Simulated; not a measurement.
# Angle-resolved view of the (110) face of WSi2 (12-atom slab), part 3 of 3

Wanted: the bands by layer, the work function or ionisation potential, and valence spectra of the (110) face of WSi2 (12-atom slab). Spin–orbit coupling is left out of the bands unless a step names it.

DFT, PBE, plane-wave PAW, default files, scalar-relativistic.

So far, work function, upper face (eV): step 2 (relaxing the atoms) 4.32.

## (3) Layer-resolved bands, DOS and potential (continued)

Regions along c: top from 13.1 to 18.9 Å, middle from 9.7 to 13.1 Å.

States with weight above 0.08 nearest the zero at (½,0) of the zone, within the window kept, -7.9 to 3.1 eV (levels that the program groups as degenerate share a row):

| E (eV) | weight, total | weight, top | weight, middle |
| --- | --- | --- | --- |
| -1.42 | 1.00 | 0.34 | 0.32 |
| -0.94 | 1.00 | 0.40 | 0.20 |
| -0.76 | 1.00 | 0.39 | 0.21 |
| -0.63 | 1.00 | 0.41 | 0.18 |
| -0.30 | 1.00 | 0.23 | 0.54 |
| 0.02 | 1.00 | 0.19 | 0.62 |
| 0.09 | 1.00 | 0.29 | 0.42 |
| 0.38 | 1.00 | 0.20 | 0.61 |
| 1.01 | 1.00 | 0.32 | 0.37 |
| 1.61 | 1.00 | 0.27 | 0.47 |

States with weight above 0.08 nearest the zero at Γ of the zone, within the window kept, -7.9 to 3.1 eV (levels that the program groups as degenerate share a row):

| E (eV) | weight, total | weight, top | weight, middle |
| --- | --- | --- | --- |
| -1.83 | 1.00 | 0.29 | 0.42 |
| -1.76 | 1.00 | 0.23 | 0.54 |
| -1.04 | 1.00 | 0.38 | 0.24 |
| 0.18 | 1.00 | 0.49 | 0.03 |
| 0.26 | 1.00 | 0.48 | 0.04 |
| 0.28 | 1.00 | 0.36 | 0.28 |
| 0.45 | 1.00 | 0.47 | 0.06 |
| 0.63 | 1.00 | 0.48 | 0.04 |
| 0.66 | 1.00 | 0.35 | 0.29 |
| 0.72 | 1.00 | 0.29 | 0.41 |

States with weight above 0.08 nearest the zero at (0,½) of the zone, within the window kept, -7.9 to 3.1 eV (levels that the program groups as degenerate share a row):

| E (eV) | weight, total | weight, top | weight, middle |
| --- | --- | --- | --- |
| -3.15 | 2.00 | 0.60 | 0.81 |
| -2.30 | 2.00 | 0.18 | 1.64 |
| -2.03 | 2.00 | 0.63 | 0.74 |
| -1.64 | 2.00 | 0.89 | 0.22 |
| -1.47 | 2.00 | 0.76 | 0.49 |
| -0.34 | 2.00 | 0.54 | 0.92 |
| 0.78 | 2.00 | 0.80 | 0.41 |
| 2.11 | 2.00 | 0.64 | 0.71 |
| 2.55 | 2.00 | 0.53 | 0.94 |
| 3.06 | 2.00 | 0.71 | 0.58 |

States with weight above 0.08 nearest the zero at (½,½) of the zone, within the window kept, -7.9 to 3.1 eV (levels that the program groups as degenerate share a row):

| E (eV) | weight, total | weight, top | weight, middle |
| --- | --- | --- | --- |
| -3.15 | 2.00 | 0.60 | 0.81 |
| -2.30 | 2.00 | 0.18 | 1.64 |
| -2.03 | 2.00 | 0.63 | 0.74 |
| -1.64 | 2.00 | 0.89 | 0.22 |
| -1.47 | 2.00 | 0.76 | 0.49 |
| -0.34 | 2.00 | 0.54 | 0.92 |
| 0.78 | 2.00 | 0.80 | 0.41 |
| 2.11 | 2.00 | 0.64 | 0.71 |
| 2.55 | 2.00 | 0.53 | 0.94 |
| 3.06 | 2.00 | 0.71 | 0.58 |

The largest force component on a free atom is 0.012 eV/Å, so the atoms are at rest for these settings too. At the Fermi level the DOS is 6.07 states/eV a cell, and on the broadened curves W 5d holds 62 % of the total there.

## (4) Core holes

XPS shifts tell sites apart. Each chosen atom gets a core hole in a self-consistent pass of its own.

Contents of input.yaml:

```yaml
crystal:
  lattice:
    - [4.5267083761, 0.0, 0.0]
    - [-2.2816823135, 3.930769225, 0.0]
    - [0.0, 0.0, 22.8174993201]
  atoms:
    - { symbol: Si, position: [0.323058955, 0.6615294775, 0.6527318109] }
    - { symbol: Si_h, position: [0.676941045, 0.3384705225, 0.6527318109] }
    - { symbol: W_h, position: [1.0, 1.0, 0.6442787849] }
    - { symbol: W_h, position: [1.0, 0.5, 0.549797301] }
    - { symbol: Si, position: [0.3306, 0.1653, 0.549797301] }
    - { symbol: Si_h, position: [0.6694, 0.8347, 0.549797301] }
    - { symbol: Si_h, position: [0.3306, 0.6653, 0.450202699] }
    - { symbol: W_h, position: [1.0, 1.0, 0.450202699] }
    - { symbol: Si, position: [0.6694, 0.3347, 0.450202699] }
    - { symbol: Si, position: [0.323058955, 0.1615294775, 0.3472681891] }
    - { symbol: Si, position: [0.676941045, 0.8384705225, 0.3472681891] }
    - { symbol: W, position: [1.0, 0.5, 0.3557212151] }
kpoints:
  mp_grid: { grid: [10, 10, 1] }
scf:
  occupations: { method: fermi_dirac, width: 0.05 }
  n_extra_bands: 11
hamiltonian:
  xc: pbe
  pseudopotentials: { kind: paw }
output:
  forces: true
  write_potential: true
  volumetric_format: []
  core_levels:
    shells: { W_h: "4f", Si_h: "2p" }
    counted_from: fermi_level
    add_spin: always
```

On the command line:

```
$ dft run input.yaml --threads 4 --pin off --max-ram 14336MiB --backend cpu --events-out ev --progress --plain --runs-dir out
```

Numbers of over 12 decimals in the logs are rounded to 6 here.

Output:

```text
[...]
Crystal: 12 atoms, lattice volume = 406.002 Å³
Basis set: ecut = 420 eV, 7939 PW (Γ), exchange–correlation on 64×64×320 points (8 copies of the dense FFT grid, shifted against one another)
Bands: 55, of which v1, the nominal top of the filled ones, is band 44 counted from 1 (43 counted from 0)
Symmetry: 2 space group operations
[...]
k-points: 31 of 100 (time reversal used)
[...]
SCF iter   1: F=—  HF=-46624.897965 eV  |F-HF|=—  |Δ(HF+E_count)|=         —  Δρ=5.25e-3  dr2=5.78e-1  ethr=1.77e-3  ⟨swp⟩=11.2  Hψ=10025  notcnv=0  defer=32
[...]
SCF iter   8: F=-46624.839396 eV  HF=-46624.839396 eV  |F-HF|=2.36e-9  |Δ(HF+E_count)|=   3.04e-7  Δρ=1.86e-6  dr2=2.09e-8  ethr=1.14e-10  ⟨swp⟩=27.6  Hψ=18227  notcnv=0
SCF 1 converged in 8 iterations: F = -46624.839396 eV  dr2 = 2.09e-8
[...]
── core hole 1/6: 2p of Si_h 1 ──
── 2p of Si_h 1: 99.120 eV over the cell without the hole, in 14 iterations ──
── core hole 2/6: 4f of W_h 2 ──
── 4f of W_h 2: 31.542 eV over the cell without the hole, in 16 iterations ──
── core hole 3/6: 4f of W_h 3 ──
── 4f of W_h 3: 31.990 eV over the cell without the hole, in 15 iterations ──
── core hole 4/6: 2p of Si_h 5 ──
── 2p of Si_h 5: 99.363 eV over the cell without the hole, in 14 iterations ──
── core hole 5/6: 2p of Si_h 6 ──
── 2p of Si_h 6: 99.363 eV over the cell without the hole, in 15 iterations ──
── core hole 6/6: 4f of W_h 7 ──
── 4f of W_h 7: 31.990 eV over the cell without the hole, in 15 iterations ──
SCF converged after 8 iterations
Free energy (F): -46624.839396 eV
[...]
Internal energy: -46624.789798 eV  (E = F + TS)
E sigma→0 (E₀):  -46624.814597 eV
Entropy (-TS):   -0.049598 eV (-4.133 meV/atom)
Fermi energy:    3.962756 eV
[...]
--- Forces (eV/Å), atoms counted from 1 ---
  atom   1  Si      -0.01172486    -0.00680590     0.00496672
  atom   2  Si_h     0.01172491     0.00680592     0.00496667
  atom   3  W_h     -0.00000020    -0.00000011    -0.01159925
  atom   4  W_h     -0.00000004    -0.00000002    -0.21221482
  atom   5  Si       0.12576334     0.07300149     0.23813056
  atom   6  Si_h    -0.12576316    -0.07300138     0.23813070
  atom   7  Si_h     0.12576320     0.07300140    -0.23813090
  atom   8  W_h     -0.00000010    -0.00000006     0.21221433
  atom   9  Si      -0.12576315    -0.07300138    -0.23813087
  atom  10  Si      -0.01172478    -0.00680585    -0.00496634
  atom  11  Si       0.01172487     0.00680590    -0.00496628
  atom  12  W        0.00000010     0.00000006     0.01160010
  max |Σ_I F_I| component: 6.10e-7 eV/Å
--- Band table (eV; the first three rows and the last of 31) ---
  k-point 0: bands = [... 40 lower, 2.9272, 4.1442, 4.2210, 4.2450, 4.4080, 4.5971, 4.6204, 4.6824, ... 7 higher]
  k-point 1: bands = [... 40 lower, 3.0315, 3.7907, 3.9013, 4.1763, 4.2417, 4.3998, 4.4486, 4.6018, ... 7 higher]
  k-point 2: bands = [... 40 lower, 3.0360, 3.1952, 3.5367, 3.8459, 3.9646, 4.1705, 4.2920, 4.6441, ... 7 higher]
  k-point 30: bands = [... 40 lower, 3.2008, 3.3305, 3.6640, 3.9863, 4.0524, 4.3428, 4.9720, 5.5711, ... 7 higher]
--- Core levels from the Fermi level (as output.core_levels.counted_from types it; a hole's nearest image at 4.5 Å) ---
  the holes have spin, as output.core_levels.add_spin types it
  atom         alike  shell      binding/eV   shift/eV difference/eV images/eV   SCF
  Si_h 1           1     2p          99.120     +0.000        99.120         –    14
  W_h 2            1     4f          31.542     +0.000        31.542         –    16
  W_h 3            1     4f          31.990     +0.449        31.990         –    15
  Si_h 5           1     2p          99.363     +0.243        99.363         –    14
  Si_h 6           1     2p          99.363     +0.243        99.363         –    15
  W_h 7            1     4f          31.990     +0.449        31.990         –    15
  the dataset of Si_h with a 2p hole: scattering error 0.000 eV (0.000 eV in the local channel); free atom: scalar-relativistic, large and small components
  the two lines of Si_h's 2p: 2p1/2 +0.408 eV and 2p3/2 -0.204 eV off its levels, 1 : 2 in strength
  the dataset of W_h with a 4f hole: scattering error 0.074 eV; outside its bounds: its channels together can move a line by 0.076 eV; free atom: scalar-relativistic, large and small components
  the two lines of W_h's 4f: 4f5/2 +1.218 eV and 4f7/2 -0.914 eV off its levels, 3 : 4 in strength
```

Run time: 13 min. Hardware: 4 threads of Intel Xeon at 2.50GHz (Skylake/Cascade Lake), shared host; peak memory 1.6 GiB; 50 min of CPU time.

This step gave:

```yaml
symmetry_operations: 2
```

Levels are total-energy differences with one electron taken from the core. The electron goes to the Fermi level, so the difference is a binding energy from E_F. The hole's nearest image is 4.5 Å away.

| atom | region | shell | level (eV) | shift (eV) | j lines (eV) | doubts |
| --- | --- | --- | --- | --- | --- | --- |
| Si2 | layer 1 | 2p | 99.12 | -0.24 | 99.53 / 98.92 | - |
| W3 | layer 1 | 4f | 31.54 | -0.45 | 32.76 / 30.63 | dataset error 0.07 eV |
| W4 | layer 2 | 4f | 31.99 | -0.00 | 33.21 / 31.08 | dataset error 0.07 eV |
| Si6 | layer 2 | 2p | 99.36 | +0.00 | 99.77 / 99.16 | - |
| Si7 | layer 3 | 2p | 99.36 | +0.00 | 99.77 / 99.16 | - |
| W8 | layer 3 | 4f | 31.99 | +0.00 | 33.21 / 31.08 | dataset error 0.07 eV |

Levels of p, d and f shells are means over their two j lines, weighted by degeneracy; the splitting comes from the atom's own solve. Shifts count from the last listed atom of each element.

The Si 2p lines of the listed atoms alone (other atoms of the cell aren't counted), as Gaussians 0.8 eV wide, no depth weighting. Table of intensity by Si 2p level; read off at these points:

| Si 2p level (eV) | intensity (%) |
| --- | --- |
| 97.500 | 0.00564 |
| 97.750 | 0.0969 |
| 98.000 | 0.998 |
| 98.250 | 6.25 |
| 98.500 | 24.1 |
| 98.750 | 58.6 |
| 99.000 | 91.9 |
| 99.174 | 100.0 |
| 99.250 | 98.8 |
| 99.500 | 81.9 |
| 99.750 | 58.2 |
| 100.000 | 33.4 |
| 100.250 | 13.4 |
| 100.500 | 3.36 |
| 100.750 | 0.509 |
| 101.000 | 0.0456 |
| 101.250 | 0.00240 |

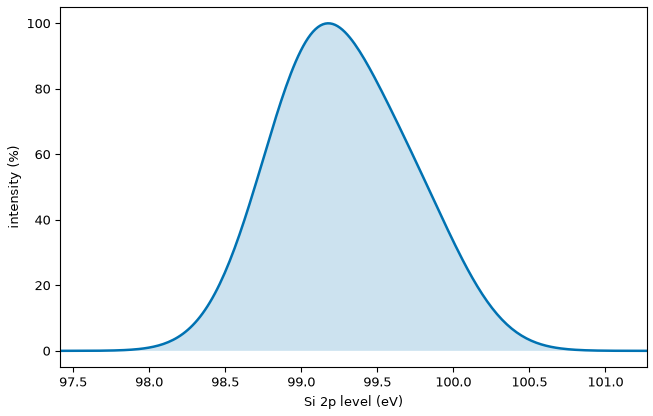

Intensity against Si 2p level.

The intensity has structure finer than the step of the table below, so its rows give means over 0.25 eV, whole bins alone (the curve runs from 29.1 to 34.7 eV). Peaks (eV: height): 30.622: 50.2, 31.066: 100, 32.771: 37.7, 33.214: 75.1.

The W 4f lines of the listed atoms alone (other atoms of the cell aren't counted), as Gaussians 0.3 eV wide, no depth weighting. Intensity against W 4f level; means over each step:

| W 4f level (eV) | intensity (%) |
| --- | --- |
| 30.00 | 0.00280 |
| 30.25 | 1.56 |
| 30.50 | 29.9 |
| 30.75 | 38.2 |
| 31.00 | 77.2 |
| 31.25 | 43.8 |
| 31.50 | 1.26 |
| 31.75 | 0.00114 |
| 32.00 | 0 |
| 32.25 | 0.0626 |
| 32.50 | 6.95 |
| 32.75 | 32.6 |
| 33.00 | 33.0 |
| 33.25 | 62.2 |
| 33.50 | 9.24 |
| 33.75 | 0.0563 |
| 34.00 | 0 |

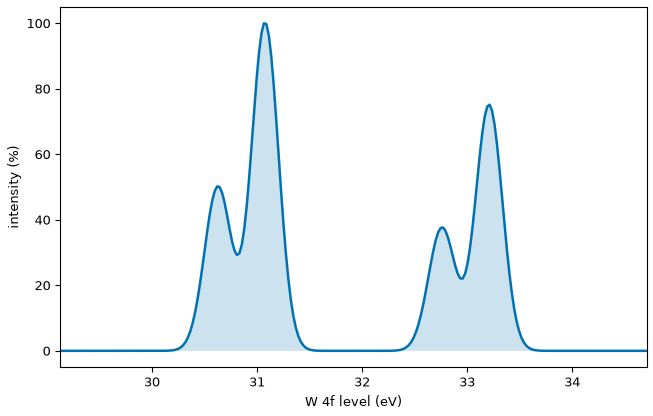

Intensity, plotted against W 4f level.

## (5) Summary of results

```json
{
 "work function": "4.34 eV",
 "states held at the top": "0.18 eV at Γ (49 % on each face); 0.26 eV at Γ (48 % on each face); 0.45 eV at Γ (47 % on each face); 0.63 eV at Γ (48 % on each face)",
 "W 5d centre of the filled part above −10 eV, from the plotted curve, layer 1": "-2.57 eV",
 "W 5d centre of the filled part above −10 eV, from the plotted curve, layer 3": "-3.25 eV",
 "Si core shifts among the listed atoms, from the last listed one": "-0.24 to +0.00 eV",
 "W core shifts among the listed atoms, from the last listed one": "-0.45 to +0.00 eV"
}
```

The Fermi level of the (110) face of WSi2 (12-atom slab) lies 4.34 eV below the vacuum. 4 levels of weight over 0.3 between −3.0 and 3.0 eV at the labelled points keep to the outer layers (over 36 % in the top region, under 6 % in the middle), as surface states do (in so thin a slab a quantum-well level with a node in the middle can look the same); of these the nearest to the zero is at 0.18 eV (Γ), an empty state that only inverse or two-photon photoemission would see. Core shifts: Si -0.24 to +0.00 eV; W -0.45 to +0.00 eV. Among the sites run, the most bound Si 2p level is that of Si6 (layer 2), tied with Si7, bonded to 5 W and 5 Si; the least bound, 0.24 eV shallower, that of Si2 (layer 1), bonded to 4 W and 4 Si. Among the sites run, the most bound W 4f level is that of W8 (layer 3), tied with W4, bonded to 10 Si; the least bound, 0.45 eV shallower, that of W3 (layer 1), bonded to 8 Si. Electronegativity alone would give the other order, so something outweighs it here, such as the screening of the hole. At 21.2 eV the valence spectrum has its highest listed peaks within 10.8 eV at 0.5 eV (W 5d), 0.9 eV (W 5d) and 2.0 eV (W 5d). At 1486.7 eV the valence spectrum has its highest listed peaks within 13 eV at 0.5 eV (W 5d), 0.9 eV (W 5d) and 2.0 eV (W 5d). The shell named is the one with most of the intensity, cross sections included, not always the one with most states there. Spin–orbit coupling is left out, which matters for the heavy atoms here. The slab's own atoms span 7.0 Å, so bulk bands appear as a few quantum-well levels, and states of the two faces can mix.

[Logs are printed without paths, hosts, clocks, repeated set-up lines and the standing remarks that a program may print on its own settings, such as how far it seeks lower states.]

[Hosts, paths, dates, database ids (printed as entryN), source tags and the programs' standing remarks are cut or masked in the printed files.]

[Maps of the electrostatic potential energy from the program leave out the sawtooth potential of an applied field or a dipole correction, so their vacuum need not be flat; work functions include it.]
